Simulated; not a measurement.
## GaN (F-43m): Y_Ga, q = 0

One charge state (0) of a substitutional impurity in GaN (F-43m), run in a cell of 54 host atoms with 1 Ga taken out and 1 Y put in.

Main program and level: unnamed code; plane-wave PAW DFT, r2SCAN; relaxation and single points of a defect supercell.

## (1) Set-up

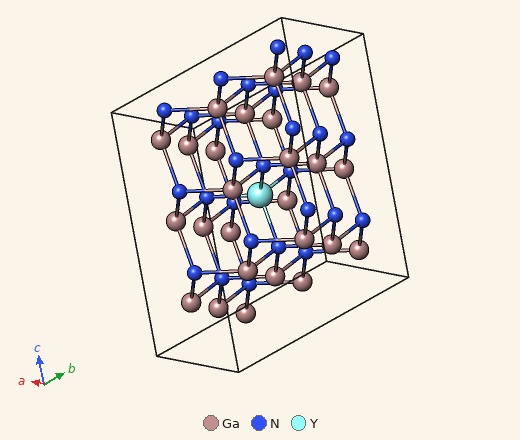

The starting structure, seen slightly off an axis (gallium pink, nitrogen blue, yttrium teal).

The cell holds 54 atoms: 26 Ga, 27 N and 1 Y. Cell: a = 9.542 Å, b = 9.542 Å, c = 9.542 Å, α = 60.0°, β = 60.0°, γ = 60.0°. It derives from GaN (space group F-43m). Nearest the centre at fractional (0.333, 0.667, 0.667): Y35 at 0.00 Å, N30 at 1.95 Å, N18 at 1.95 Å, N34 at 1.95 Å, N36 at 1.95 Å, Ga33 at 3.18 Å, Ga17 at 3.18 Å, Ga29 at 3.18 Å.

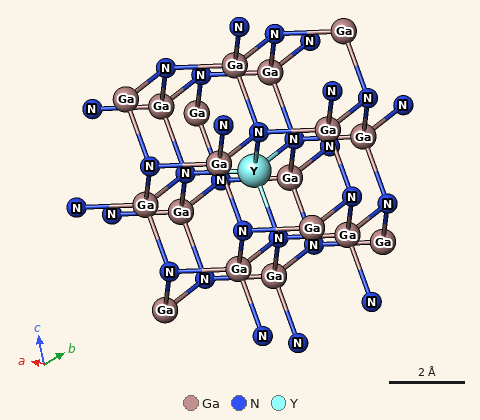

The atoms within 5 Å of the centre.

Structure file:

```xyz
54
Lattice="0.0000 6.7473 6.7473 6.7473 0.0000 6.7473 6.7473 6.7473 0.0000" Properties=species:S:1:pos:R:3 pbc="T T T"
Ga    0.0000    0.0000    0.0000
N     1.1245    1.1245    1.1245
Ga    2.2491    2.2491    0.0000
N     3.3736    3.3736    1.1245
Ga    4.4982    4.4982    0.0000
N     5.6227    5.6227    1.1245
Ga    2.2491    0.0000    2.2491
N     3.3736    1.1245    3.3736
Ga    4.4982    2.2491    2.2491
N     5.6227    3.3736    3.3736
Ga    6.7473    4.4982    2.2491
N     7.8718    5.6227    3.3736
Ga    4.4982    0.0000    4.4982
N     5.6227    1.1245    5.6227
Ga    6.7473    2.2491    4.4982
N     7.8718    3.3736    5.6227
Ga    8.9964    4.4982    4.4982
N    10.1209    5.6227    5.6227
Ga    0.0000    2.2491    2.2491
N     1.1245    3.3736    3.3736
Ga    2.2491    4.4982    2.2491
N     3.3736    5.6227    3.3736
Ga    4.4982    6.7473    2.2491
N     5.6227    7.8718    3.3736
Ga    2.2491    2.2491    4.4982
N     3.3736    3.3736    5.6227
Ga    4.4982    4.4982    4.4982
N     5.6227    5.6227    5.6227
Ga    6.7473    6.7473    4.4982
N     7.8718    7.8718    5.6227
Ga    4.4982    2.2491    6.7473
N     5.6227    3.3736    7.8718
Ga    6.7473    4.4982    6.7473
N     7.8718    5.6227    7.8718
Y     8.9964    6.7473    6.7473
N    10.1209    7.8718    7.8718
Ga    0.0000    4.4982    4.4982
N     1.1245    5.6227    5.6227
Ga    2.2491    6.7473    4.4982
N     3.3736    7.8718    5.6227
Ga    4.4982    8.9964    4.4982
N     5.6227   10.1209    5.6227
Ga    2.2491    4.4982    6.7473
N     3.3736    5.6227    7.8718
Ga    4.4982    6.7473    6.7473
N     5.6227    7.8718    7.8718
Ga    6.7473    8.9964    6.7473
N     7.8718   10.1209    7.8718
Ga    4.4982    4.4982    8.9964
N     5.6227    5.6227   10.1209
Ga    6.7473    6.7473    8.9964
N     7.8718    7.8718   10.1209
Ga    8.9964    8.9964    8.9964
N    10.1209   10.1209   10.1209
```

Known beforehand: the electronic dielectric constant, 6.00, and the static one, 10.56, computed on the host (DFPT, PBEsol, on the r2SCAN cell), and a cell off the functional's own equilibrium shifts the ionic part.

The cell's shortest repeat is 9.5 Å.

## (2) Relaxing the atoms, r2SCAN

Random displacements of about 0.05 Å break the site symmetry at the start, so that the relaxation can reach a distorted minimum if there is one. Forces are taken on a 2×2×2 shifted mesh.

The input, q0.relax/input.yaml:

```yaml
crystal:
  lattice:
    - [0.0, 6.74729083, 6.74729083]
    - [6.74729083, 0.0, 6.74729083]
    - [6.74729083, 6.74729083, 0.0]
  atoms:
    - { symbol: Ga, position: [0.0, 0.0, 0.0] }
    - { symbol: "N", position: [0.08333333, 0.08333333, 0.08333333] }
    - { symbol: Ga, position: [0.0, 0.0, 0.33333333] }
    - { symbol: "N", position: [0.08333333, 0.08333333, 0.41666667] }
    - { symbol: Ga, position: [0.0, 0.0, 0.66666667] }
    - { symbol: "N", position: [0.08333333, 0.08333333, 0.75] }
    - { symbol: Ga, position: [0.0, 0.33333333, 0.0] }
    - { symbol: "N", position: [0.08333333, 0.41666667, 0.08333333] }
    - { symbol: Ga, position: [0.0, 0.33333333, 0.33333333] }
    - { symbol: "N", position: [0.08333333, 0.41666667, 0.41666667] }
    - { symbol: Ga, position: [0.0, 0.33333333, 0.66666667] }
    - { symbol: "N", position: [0.08333333, 0.41666667, 0.75] }
    - { symbol: Ga, position: [0.0, 0.66666667, 0.0] }
    - { symbol: "N", position: [0.08333333, 0.75, 0.08333333] }
    - { symbol: Ga, position: [0.0, 0.66666667, 0.33333333] }
    - { symbol: "N", position: [0.08333333, 0.75, 0.41666667] }
    - { symbol: Ga, position: [0.0, 0.66666667, 0.66666667] }
    - { symbol: "N", position: [0.08333333, 0.75, 0.75] }
    - { symbol: Ga, position: [0.33333333, 0.0, 0.0] }
    - { symbol: "N", position: [0.41666667, 0.08333333, 0.08333333] }
    - { symbol: Ga, position: [0.33333333, 0.0, 0.33333333] }
    - { symbol: "N", position: [0.41666667, 0.08333333, 0.41666667] }
    - { symbol: Ga, position: [0.33333333, 0.0, 0.66666667] }
    - { symbol: "N", position: [0.41666667, 0.08333333, 0.75] }
    - { symbol: Ga, position: [0.33333333, 0.33333333, 0.0] }
    - { symbol: "N", position: [0.41666667, 0.41666667, 0.08333333] }
    - { symbol: Ga, position: [0.33333333, 0.33333333, 0.33333333] }
    - { symbol: "N", position: [0.41666667, 0.41666667, 0.41666667] }
    - { symbol: Ga, position: [0.33333333, 0.33333333, 0.66666667] }
    - { symbol: "N", position: [0.41666667, 0.41666667, 0.75] }
    - { symbol: Ga, position: [0.33333333, 0.66666667, 0.0] }
    - { symbol: "N", position: [0.41666667, 0.75, 0.08333333] }
    - { symbol: Ga, position: [0.33333333, 0.66666667, 0.33333333] }
    - { symbol: "N", position: [0.41666667, 0.75, 0.41666667] }
    - { symbol: "Y", position: [0.33333333, 0.66666667, 0.66666667] }
    - { symbol: "N", position: [0.41666667, 0.75, 0.75] }
    - { symbol: Ga, position: [0.66666667, 0.0, 0.0] }
    - { symbol: "N", position: [0.75, 0.08333333, 0.08333333] }
    - { symbol: Ga, position: [0.66666667, 0.0, 0.33333333] }
    - { symbol: "N", position: [0.75, 0.08333333, 0.41666667] }
    - { symbol: Ga, position: [0.66666667, 0.0, 0.66666667] }
    - { symbol: "N", position: [0.75, 0.08333333, 0.75] }
    - { symbol: Ga, position: [0.66666667, 0.33333333, 0.0] }
    - { symbol: "N", position: [0.75, 0.41666667, 0.08333333] }
    - { symbol: Ga, position: [0.66666667, 0.33333333, 0.33333333] }
    - { symbol: "N", position: [0.75, 0.41666667, 0.41666667] }
    - { symbol: Ga, position: [0.66666667, 0.33333333, 0.66666667] }
    - { symbol: "N", position: [0.75, 0.41666667, 0.75] }
    - { symbol: Ga, position: [0.66666667, 0.66666667, 0.0] }
    - { symbol: "N", position: [0.75, 0.75, 0.08333333] }
    - { symbol: Ga, position: [0.66666667, 0.66666667, 0.33333333] }
    - { symbol: "N", position: [0.75, 0.75, 0.41666667] }
    - { symbol: Ga, position: [0.66666667, 0.66666667, 0.66666667] }
    - { symbol: "N", position: [0.75, 0.75, 0.75] }
  host:
    repeats: [3, 3, 3]
    atoms:
      - { symbol: Ga, position: [0.0, 0.0, 0.0] }
      - { symbol: "N", position: [0.25, 0.25, 0.25] }
basis:
  ecutwfc: 500
  xc_grid: 2
hamiltonian:
  xc: r2scan
  pseudopotentials: { kind: paw, paw: { folder: soft_1 } }
kpoints:
  mp_grid: { grid: [2, 2, 2], shift: [0.5, 0.5, 0.5] }
scf:
  occupations: { method: fixed }
  max_iter: 100
output:
  forces: true
  charged_corrections:
    epsilon: 6.0
    static_epsilon: 10.56
    defect_position: [0.333333, 0.666667, 0.666667]
relax:
  f_tol: 0.02
  max_steps: 80
  random_displacement: { amplitude: 0.05, seed: 8614 }
checkpoint:
  write: "../q0.relax.run"
  compress: false
  write_wavefunctions: true
  write_every: 100000
```

Started as:

```bash
> dft run input.yaml --threads 4 --pin off --max-ram 7536MiB --backend cpu --events-out ev --progress --plain --runs-dir out
```

Numbers of over 12 decimals in the logs are rounded to 6 here.

Log:

```text
[... repeated set-up lines and file paths are left out, and long positions are rounded to six places ...]
Engine: dft, aarch64-unknown-linux-gnu
Pseudopotentials: kind: paw
Pseudopotential: Ga, paw, valence charge 13, recommended cutoff 500 eV (meta_gga), soft_1/Ga.paw
Pseudopotential: N, paw, valence charge 5, recommended cutoff 500 eV (meta_gga), soft_1/N.paw
Pseudopotential: Y, paw, valence charge 11, recommended cutoff 500 eV (meta_gga), soft_1/Y.paw
Functional definition: r2SCAN
  parameter k0 = 0.174
  parameter k1 = 0.065
  parameter a1 = 4.9479
  exchange = r2scan_x(k0 = k0, k1 = k1, a1 = a1)
  correlation = r2scan_c
Crystal: 54 atoms, lattice volume = 614.353 Å³
Basis set: ecut = 500 eV, 15593 PW (Γ), exchange–correlation on 144×144×144 points (8 copies of the dense FFT grid, shifted against one another)
Bands: 296, of which v1, the nominal top of the filled ones, is band 242 counted from 1 (241 counted from 0)
Symmetry: 1 space group operations
k-points: 4 of 8 (time reversal used)
Non-local potential: Ga, projectors of the file, l = 0: 2, l = 1: 2, l = 2: 3, l = 3: 1
Non-local potential: N, projectors of the file, l = 0: 2, l = 1: 2, l = 2: 1
Non-local potential: Y, projectors of the file, l = 0: 3, l = 1: 2, l = 2: 2, l = 3: 1
PAW form: soft (Blöchl's): semilocal exchange-correlation on the pseudo side does not see the compensation charge
PAW frozen core: Ga, regenerated for the run's functional (the file was generated under x = pbe(κ = 0.804, μ = 0.219515), c = pbe(β = 0.066725))
PAW frozen core: N, regenerated for the run's functional (the file was generated under x = pbe(κ = 0.804, μ = 0.219515), c = pbe(β = 0.066725))
PAW frozen core: Y, regenerated for the run's functional (the file was generated under x = pbe(κ = 0.804, μ = 0.219515), c = pbe(β = 0.066725))
PAW one-centre angular grid: Ga, 590 points (default); XC on 160 Gauss nodes
PAW one-centre angular grid: N, 302 points (default); XC on 160 Gauss nodes
PAW one-centre angular grid: Y, 590 points (default); XC on 160 Gauss nodes
Initial density: superposition of atomic densities (chi_scale 0.1, normalization cell, long waves kept (reshape's long-wave potential 0.09 eV rms))
Initial wavefunctions: pseudopotential atomic-orbital guess
Functional: x = r2scan, c = r2scan; τ floored in thin density (d = 2e-4 eV/Å³)
SCF iter   1: F=—  HF=-112844.971992 eV  |F-HF|=—  |Δ(HF+E_count)|=         —  Δρ=1.18e-1  dr2=7.98e1  dr2_τ=8.66e0  ethr=3.10e-3  ⟨swp⟩=5.0  Hψ=3264  notcnv=0  defer=205
preconditioner: auto → Resta (q_TF=auto, 2.622 Å⁻¹)  ε∞=4.5  [insulator: Δε(μ)=3.182 eV  Ē_g=17.618 eV  n_scr=168 (ndim 8)  ℏωp=32.9 eV  f_vac=0.000  ε∞_Penn≈4.5]
SCF iter   2: F=—  HF=-112827.670464 eV  |F-HF|=—  |Δ(HF+E_count)|=    1.73e1  Δρ=5.27e-2  dr2=1.20e1  dr2_τ=1.09e0  ethr=3.10e-3  ⟨swp⟩=3.0  Hψ=2290  notcnv=0  defer=206
SCF iter   3: F=—  HF=-112828.110567 eV  |F-HF|=—  |Δ(HF+E_count)|=   4.40e-1  Δρ=1.76e-2  dr2=1.58e0  dr2_τ=1.37e-1  ethr=2.49e-3  ⟨swp⟩=2.5  Hψ=2169  notcnv=0  defer=206
SCF iter   4: F=—  HF=-112828.058243 eV  |F-HF|=—  |Δ(HF+E_count)|=   5.23e-2  Δρ=3.89e-3  dr2=7.67e-2  dr2_τ=6.33e-3  ethr=3.27e-4  ⟨swp⟩=2.5  Hψ=1919  notcnv=0  defer=207
SCF iter   5: F=—  HF=-112828.100599 eV  |F-HF|=—  |Δ(HF+E_count)|=   4.24e-2  Δρ=2.46e-3  dr2=2.21e-2  dr2_τ=1.22e-3  ethr=1.59e-5  ⟨swp⟩=2.2  Hψ=1944  notcnv=0  defer=208
SCF iter   6: F=—  HF=-112828.087025 eV  |F-HF|=—  |Δ(HF+E_count)|=   1.36e-2  Δρ=4.24e-4  dr2=1.19e-3  dr2_τ=7.31e-5  ethr=4.57e-6  ⟨swp⟩=2.0  Hψ=1951  notcnv=0  defer=208
SCF iter   7: F=—  HF=-112828.087014 eV  |F-HF|=—  |Δ(HF+E_count)|=   1.12e-5  Δρ=1.59e-4  dr2=1.32e-4  dr2_τ=2.17e-5  ethr=2.46e-7  ⟨swp⟩=2.0  Hψ=2160  notcnv=0  defer=208
SCF iter   8: F=—  HF=-112828.087010 eV  |F-HF|=—  |Δ(HF+E_count)|=   3.37e-6  Δρ=5.49e-5  dr2=1.59e-5  dr2_τ=1.39e-6  ethr=2.73e-8  ⟨swp⟩=2.0  Hψ=1944  notcnv=0  defer=208
SCF iter   9: F=-112828.087019 eV  HF=-112828.087021 eV  |F-HF|=1.79e-6  |Δ(HF+E_count)|=   1.10e-5  Δρ=2.17e-5  dr2=3.29e-6  dr2_τ=2.76e-7  ethr=2.07e-9  ⟨swp⟩=4.0  Hψ=3346  notcnv=0
SCF 1 converged in 9 iterations: F = -112828.087019 eV  dr2 = 3.29e-6
  greatest PAW one-centre occupation: 0.998 electrons in one spin orbital (limit 2), on the Y atom at site 34 (counted from 0), in its partial waves of l = 0
relax step   1: F+E_penalty+E_count = -112828.08701938 eV  Δ(F+E_penalty+E_count) = +0.000e0 eV  max|allowed force component| = 4.870e0 eV/Å  Δτ_max = 0.0000 Å  (9 SCF iters, dr2 threshold 1.00e-5 eV, accepted)
[... the SCF cycles and remarks between the steps are left out from here to the last step ...]
relax step   2: F+E_penalty+E_count = -112831.70559478 eV  Δ(F+E_penalty+E_count) = -3.619e0 eV  max|allowed force component| = 1.059e0 eV/Å  Δτ_max = 0.1979 Å  (6 SCF iters, dr2 threshold 1.00e-4 eV, accepted)
relax step   3: F+E_penalty+E_count = -112832.11067429 eV  Δ(F+E_penalty+E_count) = -4.051e-1 eV  max|allowed force component| = 3.296e-2 eV/Å  Δτ_max = 0.0537 Å  (6 SCF iters, dr2 threshold 7.01e-5 eV, accepted)
relax step   4: F+E_penalty+E_count = -112832.11068035 eV  Δ(F+E_penalty+E_count) = -6.060e-6 eV  max|allowed force component| = 3.299e-2 eV/Å  Δτ_max = 0.0000 Å  (4 SCF iters, accepted)
SCF iter   1: F=—  HF=-112832.111022 eV  |F-HF|=—  |Δ(HF+E_count)|=         —  Δρ=4.21e-4  dr2=4.81e-4  dr2_τ=9.76e-4  ethr=1.20e-6  ⟨swp⟩=4.0  Hψ=2664  notcnv=0  defer=208
SCF iter   2: F=—  HF=-112832.111351 eV  |F-HF|=—  |Δ(HF+E_count)|=   3.30e-4  Δρ=2.16e-4  dr2=1.13e-4  dr2_τ=3.31e-6  ethr=9.95e-8  ⟨swp⟩=2.0  Hψ=2243  notcnv=0  defer=204
SCF iter   3: F=—  HF=-112832.111348 eV  |F-HF|=—  |Δ(HF+E_count)|=   3.60e-6  Δρ=3.84e-5  dr2=9.98e-6  dr2_τ=1.55e-6  ethr=2.33e-8  ⟨swp⟩=2.0  Hψ=1955  notcnv=0  defer=193
SCF iter   4: F=—  HF=-112832.111275 eV  |F-HF|=—  |Δ(HF+E_count)|=   7.23e-5  Δρ=1.64e-5  dr2=1.59e-6  dr2_τ=2.63e-7  ethr=2.06e-9  ⟨swp⟩=2.0  Hψ=1878  notcnv=0  defer=193
SCF iter   5: F=—  HF=-112832.111275 eV  |F-HF|=—  |Δ(HF+E_count)|=   1.53e-7  Δρ=5.96e-6  dr2=2.73e-7  dr2_τ=9.00e-9  ethr=3.28e-10  ⟨swp⟩=2.0  Hψ=1922  notcnv=0  defer=193
SCF iter   6: F=-112832.111275 eV  HF=-112832.111276 eV  |F-HF|=2.03e-8  |Δ(HF+E_count)|=   1.60e-8  Δρ=2.28e-6  dr2=3.38e-8  dr2_τ=2.30e-9  ethr=2.07e-11  ⟨swp⟩=4.0  Hψ=3147  notcnv=0
SCF 5 converged in 6 iterations: F = -112832.111275 eV  dr2 = 3.38e-8
relax step   5: F+E_penalty+E_count = -112832.11127550 eV  Δ(F+E_penalty+E_count) = -5.951e-4 eV  max|allowed force component| = 1.840e-3 eV/Å  Δτ_max = 0.0028 Å  (6 SCF iters, accepted)
NSCF: frozen V_eff on 4 k-points
the band table was solved once a step of the walk had ended and its energy, with any forces and stress, was formed, with the checks that follow a solve (4691 applications of the Hamiltonian). They found nothing against the state; [...]
iter 1 solved again at ethr=7.03e-12 eV; its pass at ethr=3.10e-3 eV (dr2=3.40e-8 eV) is discarded
SCF iter   1: F=—  HF=-112832.111276 eV  |F-HF|=—  |Δ(HF+E_count)|=         —  Δρ=2.28e-6  dr2=3.38e-8  dr2_τ=2.30e-9  ethr=7.03e-12  ⟨swp⟩=1.0  Hψ=3296  notcnv=0
SCF iter   2: F=-112832.111276 eV  HF=-112832.111276 eV  |F-HF|=5.82e-11  |Δ(HF+E_count)|=   4.98e-9  Δρ=1.07e-6  dr2=8.22e-9  dr2_τ=5.00e-10  ethr=6.99e-12  ⟨swp⟩=3.0  Hψ=3118  notcnv=0
SCF 6 converged in 2 iterations: F = -112832.111276 eV  dr2 = 8.22e-9
NSCF: frozen V_eff on 4 k-points
the band table was solved once a step of the walk had ended and its energy, with any forces and stress, was formed, with the checks that follow a solve (3573 applications of the Hamiltonian). They found nothing against the state; [...]
SCF converged after 2 iterations
Free energy (F): -112832.111276 eV
Harris-Foulkes:  -112832.111276 eV  (|F-HF|=5.82e-11)
Internal energy: -112832.111276 eV  (E = F + TS)
E sigma→0 (E₀):  -112832.111276 eV
Fermi energy:    9.575798 eV
--- Per-component energies (eV) ---
  E_band       = -370.232535
  E_kinetic    = 6723.089212
  E_local      = -37513.440134  (includes V_loc(G=0)·N_el)
  E_nonlocal   = -1316.143106
  E_hartree    = 23649.359125
  E_xc         = -3254.583524
  E_vxc        = -3967.841175  (∫ρ·V_xc dr)
  E_paw        = -58639.744999  (= ΣΔE_a)
  E_vpaw       = -11811.249770  (= ΣTr[D̂ρ^β])
  E_aug_tail   = 0.000478  (compensation charges beyond the density's cutoff)
  E_vtau       = 216.634331  (kinetic-family band-sum trace: ∫τ·v_τ [+ j·A + Jᵃ·Aᵃ] dr)
  E_ewald      = -42462.716426
  E_core_change = -17.931901  (= ΣΔE_core)
  E_smearing   = -0.000000  (= −TS)
  E_closure    = -0.000000  (closes the sum)
  Σ components = -112832.111276   (vs F -112832.111276, Δ=0.00e0)
--- Forces (eV/Å), atoms counted from 1 ---
  atom   1  Ga     0.00013831     0.00008459    -0.00015041
  atom   2  N      0.00067175    -0.00047540    -0.00016733
  [... 14 atoms left out ...]
  atom  17  Ga     0.00058984    -0.00086054    -0.00063278
  atom  18  N     -0.00019614     0.00022360     0.00052410
  [... 6 atoms left out ...]
  atom  25  Ga    -0.00102316     0.00092941    -0.00058816
  [... 3 atoms left out ...]
  atom  29  Ga    -0.00071252     0.00053460    -0.00078279
  atom  30  N      0.00043540     0.00005109     0.00081158
  [... 2 atoms left out ...]
  atom  33  Ga    -0.00061694    -0.00117918     0.00000458
  atom  34  N      0.00035271     0.00024034     0.00003952
  atom  35  Y     -0.00059032    -0.00098992    -0.00171117
  atom  36  N      0.00099668     0.00071399     0.00077599
  [... 10 atoms left out ...]
  atom  47  Ga    -0.00056595     0.00059786    -0.00083200
  [... 7 atoms left out ...]
  max |Σ_I F_I| component: 6.20e-3 eV/Å
--- Band table (eV) ---
  k-point 0: bands = ["-31.4020", "-11.3167", "-11.3167", "-11.3166", [... 288 left out ...] "18.9743", "18.9744", "18.9974", "19.3533"]
  k-point 1: bands = ["-31.4020", "-11.3172", "-11.3168", "-11.3165", [... 288 left out ...] "18.7500", "18.7536", "18.8307", "19.4079"]
  [... further k-points left out ...]
--- Relaxed structure (5 steps of the walk, 5 accepted, 0 SCFs on fresh bases) ---
  F+E_penalty+E_count = -112832.11127550 eV   max|allowed force component| = 1.840e-3 eV/Å
  atoms:
    - { symbol: Ga, position: [0.000268, -0.001302, 0.000137] }
    - { symbol: N, position: [0.083782, 0.082013, 0.083447] }
    [... 14 atoms left out ...]
    - { symbol: Ga, position: [-0.004681, 0.666163, 0.667609] }
    - { symbol: N, position: [0.056754, 0.757680, 0.759131] }
    [... 6 atoms left out ...]
    - { symbol: Ga, position: [0.334295, 0.327183, 0.003604] }
    [... 3 atoms left out ...]
    - { symbol: Ga, position: [0.334302, 0.327182, 0.667607] }
    - { symbol: N, position: [0.425819, 0.388617, 0.759129] }
    [... 2 atoms left out ...]
    - { symbol: Ga, position: [0.334307, 0.666172, 0.328614] }
    - { symbol: N, position: [0.425825, 0.757693, 0.390043] }
    - { symbol: Y, position: [0.333565, 0.665426, 0.666848] }
    - { symbol: N, position: [0.425839, 0.757687, 0.759130] }
    [... 10 atoms left out ...]
    - { symbol: Ga, position: [0.670297, 0.327173, 0.667610] }
    [... 7 atoms left out ...]
```

It took 5.2 min on 4 threads of Arm Neoverse V1, shared host; peak memory 5.2 GiB.

Step by step:

| step | energy less that of the first step (eV) | largest force component (eV/Å) |
| --- | --- | --- |
| 1 | 0.0000 | 4.8704 |
| 2 | -3.6186 | 1.0591 |
| 3 | -4.0237 | 0.0330 |
| 4 | -4.0237 | 0.0330 |
| 5 | -4.0243 | 0.0018 |

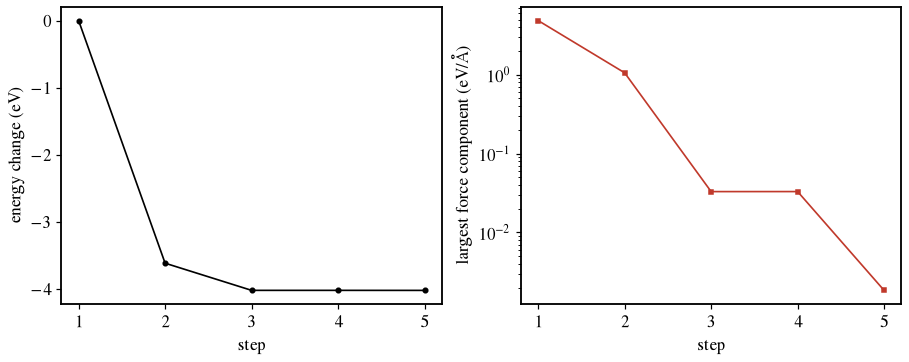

Energy and largest force along the relaxation.

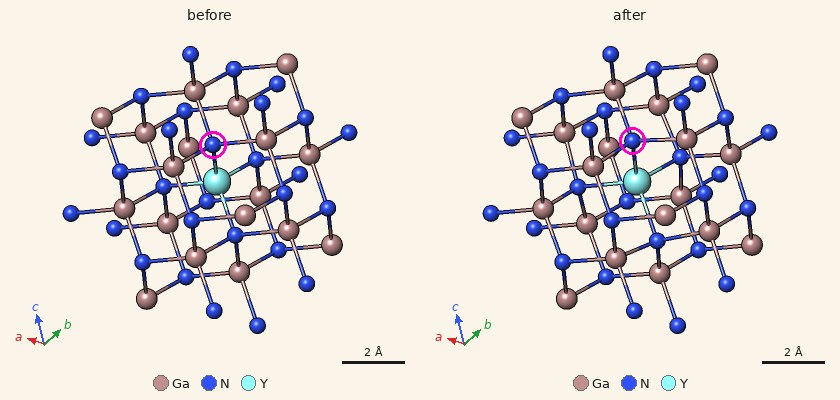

Before and after: the atoms that start within 5 Å of the centre. N36, which moves most, is ringed if it is among them.

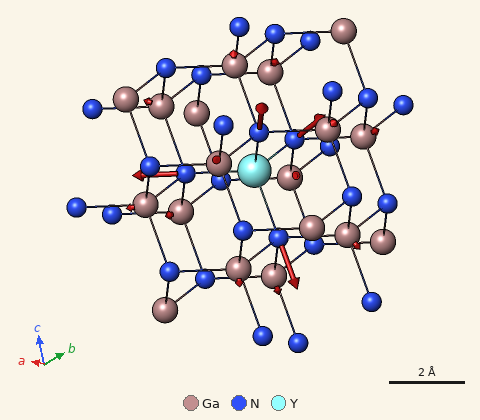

Displacements in the relaxation from the typed sites near the centre, exaggerated, the mean shift taken out; the longest in the cell stands for 0.21 Å.

The atoms that moved most (Å, from the sites as typed, ahead of the random displacement, the mean shift of all atoms taken out):

| atom | dx | dy | dz | length |
| --- | --- | --- | --- | --- |
| N36 | 0.121 | 0.121 | 0.121 | 0.209 |
| N34 | -0.121 | -0.121 | 0.121 | 0.209 |
| N30 | -0.121 | 0.121 | -0.121 | 0.209 |
| N18 | 0.121 | -0.121 | -0.121 | 0.209 |
| Ga21 | -0.010 | -0.028 | 0.028 | 0.041 |
| Ga53 | 0.010 | 0.028 | 0.028 | 0.041 |
| Ga47 | -0.028 | 0.028 | -0.010 | 0.041 |
| Ga13 | 0.028 | -0.010 | -0.028 | 0.041 |

The largest force component ends at 0.0018 eV/Å, within the tolerance of 0.02 eV/Å. The energy fell by 4.02 eV, counted from the randomly displaced start.

Neighbours of Y35 at the end:

| atom | distance (Å) |
| --- | --- |
| N34 | 2.157 |
| N30 | 2.157 |
| N18 | 2.157 |
| N36 | 2.157 |
| Ga23 | 3.220 |
| Ga51 | 3.220 |
| Ga53 | 3.220 |
| Ga33 | 3.220 |
| Ga21 | 3.220 |
| Ga5 | 3.220 |
| Ga47 | 3.220 |
| Ga31 | 3.220 |
| Ga29 | 3.220 |
| Ga17 | 3.220 |
| Ga25 | 3.220 |
| Ga13 | 3.221 |

(Part 1 of 2 ends here.)

[Logs are printed without paths, hosts, clocks, repeated set-up lines and the standing remarks that a program may print on its own settings, such as how far it seeks lower states.]

[Hosts, paths, dates, database ids (printed as entryN), source tags and the programs' standing remarks are cut or masked in the printed files.]

[A defect's name tells the site on which it was built; relaxed atoms can leave that site.]

[For some hosts the program warned that the k-mesh of the response run may be too coarse for force constants and the static dielectric constant; such warnings are not shown here.]
